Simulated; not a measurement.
# Valence spectra of 1H-MoTe₂ bilayer from ultraviolet to X-rays

1H-MoTe₂ bilayer, with a = 3.518 Å in the plane. Calculated with the PBEsol functional (a plane-wave cutoff of 420 eV and 12 × 12 × 1 k-points). Each shell's density of states is weighted with its atomic cross section and its angular factor (unpolarised light, analyser at 90°) and broadened (Gaussian of 0.45 eV, Lorentzian of 0.1 eV growing by 0.08 eV per eV of depth). Atoms further below the surface count less.

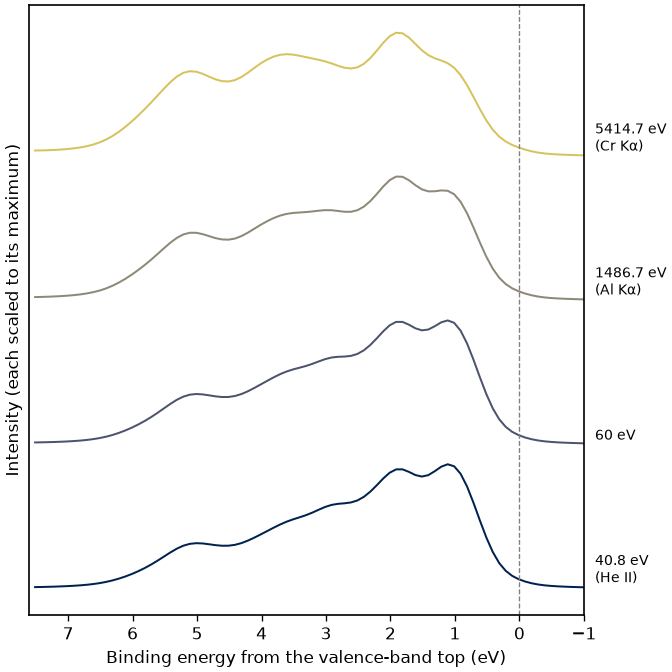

Shares of the plotted intensity:

| photon energy | Mo 4d (%) | Te 5p (%) | Te 5s (%) |
| --- | --- | --- | --- |
| 40.8 eV (He II) | 85 | 15 | 0 |
| 60 eV | 75 | 21 | 2 |
| 1486.7 eV (Al Kα) | 42 | 52 | 5 |
| 5414.7 eV (Cr Kα) | 13 | 76 | 10 |

The strongest peak in the plot lies at 1.1 eV for 40.8 eV photons and at 1.9 eV for 1486.7 eV photons. Te 5p gives 15 % of the plotted intensity at 40.8 eV and 76 % at 5414.7 eV. Another strong line lies outside the plot: Te 5s at 11.2 eV (with 1486.7 and 5414.7 eV photons).

The levels are Kohn–Sham ones, so measured peaks can lie elsewhere, and satellites and background are missing. The run has no spin–orbit coupling, which matters for Te.

Cost of the run (SCF, states at listed k-points, fields at the nuclei and DOS, PBEsol, Te2Mo, 6 atoms, k-mesh 12×12×1, cutoff 420 eV): 15 s of wall time on 4 threads of Intel Xeon at 2.70GHz, shared host.
